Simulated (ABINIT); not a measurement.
# GaP: vibrational entropy S against temperature, fitted and tested on a withheld row

System: GaP, 1 Ga and 1 P in the cell, space group F-43m. Cell as run: a = 3.762, b = 3.762, c = 3.762 Å, angles 60.0, 60.0, 60.0°, 2 atoms. From the study “GaP (F-43m): zero-point renormalisation of the gap”.

Method: DFT LDA, scalar-relativistic, plane waves, HGH norm-conserving pseudopotentials (ABINIT 10.8.3). Settings shared by all rows: cutoff 24 Ha, 8×8×8 k-mesh, nonlocal form spherical harmonics, fixed occupations, 4×4×4 q-mesh, DOS mesh 15×15×15. Electron-phonon coupling alone, on the mass shell and without the expansion of the lattice, changes the 1.43 eV Kohn-Sham gap of GaP (F-43m) by -57 meV at 0 K and by -118 meV at 300 K, in the last sum; the other sums gave -51, -51 and -53 meV at 0 K. These are harmonic frequencies at zero temperature: anharmonic shifts and linewidths and thermal expansion are left out. The HGH files keep few electrons and have no core correction, which is cheap but rough for Ga.

Harmonic thermodynamic functions per atom, summed over the density of states scaled to three modes an atom; melting is ignored.

The table, with one value held back:

```tsv
temperature (K)	vibrational entropy S (J/mol-atom/K)
0	0.00
50	1.92
100	7.02
200	17.23
300	25.43
400	31.87
500	37.07
600	?
700	45.15
800	48.40
900	51.28
1000	53.87
```

**Question.** Choose a law, fit it, and give the withheld vibrational entropy S (temperature = 600 K).

**Law.** At high temperature the harmonic entropy is S = 3R [ln(T/θ₀) + 1] + b/T², with kθ₀ the geometric mean of ħω, so S − 3R ln T is a straight line in 1/T² (3R = 24.943 J/(mol K), T in K). Only rows from 300 K up are used. In symbols, S − 3R ln T = c0 + c1 (10⁴/T²), with vibrational entropy S in J/mol-atom/K.

**Fit.** Least squares on 7 rows: the means are 0.0388556 for 10⁴/T² and -117.969 for S − 3R ln T; the sums about the means are Sxx = 0.00819644 and Sxy = 0.12926. So c1 = Sxy/Sxx = 15.7702 and c0 = -117.969 − c1 × 0.0388556 = -118.582.

```tsv
temperature (K)	10⁴/T²	S − 3R ln T	computed	fit	computed − fit
300	0.11111	-116.8417	25.43	25.442	-0.012
400	0.0625	-117.5775	31.87	31.851	0.019
500	0.04	-117.9435	37.07	37.062	0.008
700	0.020408	-118.2562	45.15	45.146	0.004
800	0.015625	-118.3369	48.40	48.401	-0.001
900	0.012346	-118.3949	51.28	51.288	-0.008
1000	0.01	-118.4329	53.87	53.879	-0.009
```

The intercept is 3R (1 − ln θ₀), so θ₀ = exp(1 − c0/3R) = 315 K, or 219 cm⁻¹.

**Prediction.** At temperature = 600 K, 10⁴/T² = 0.027778, the fit gives S − 3R ln T = -118.1439, so the law predicts 41.417 J/mol-atom/K. The computed value is 41.42 J/mol-atom/K, within one unit of its last digit of the prediction. The row lies between fitted rows, so this is an interpolation.

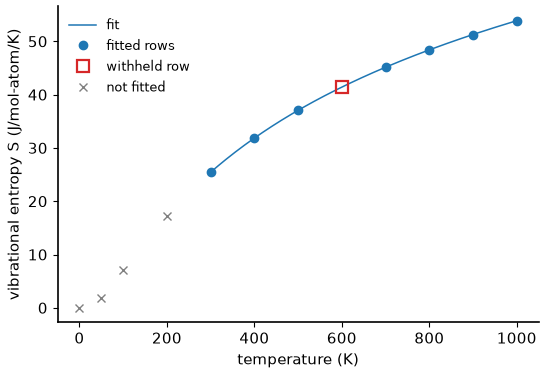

The rows, the fitted law and the withheld row.

Wall times in the study that this comes from, which may hold more runs than are used here (ABINIT, LDA, GaP, 2 atoms, k-mesh 8×8×8, cutoff 24 Ha), on shared hosts:

| run | q-mesh | hardware | wall time |
| --- | --- | --- | --- |
| single point | – | 16 MPI ranks of Arm Neoverse V2 | 0.98 s |
| phonons by linear response | 4×4×4 | 16 MPI ranks of Arm Neoverse V2 | 1.8 min |
| phonon density of states | 4×4×4 | 1 thread of Arm Neoverse V2 | 2.4 s |

Each time is that of one step. Some steps read the files of earlier runs, which need not all be listed here.

[Host names and launcher messages were left out of these logs when they were recorded.]

[Logs are printed without paths, hosts, clocks, repeated set-up lines and the standing remarks that a program may print on its own settings, such as how far it seeks lower states.]

[Hosts, paths, dates, database ids (printed as entryN), source tags and the programs' standing remarks are cut or masked in the printed files.]
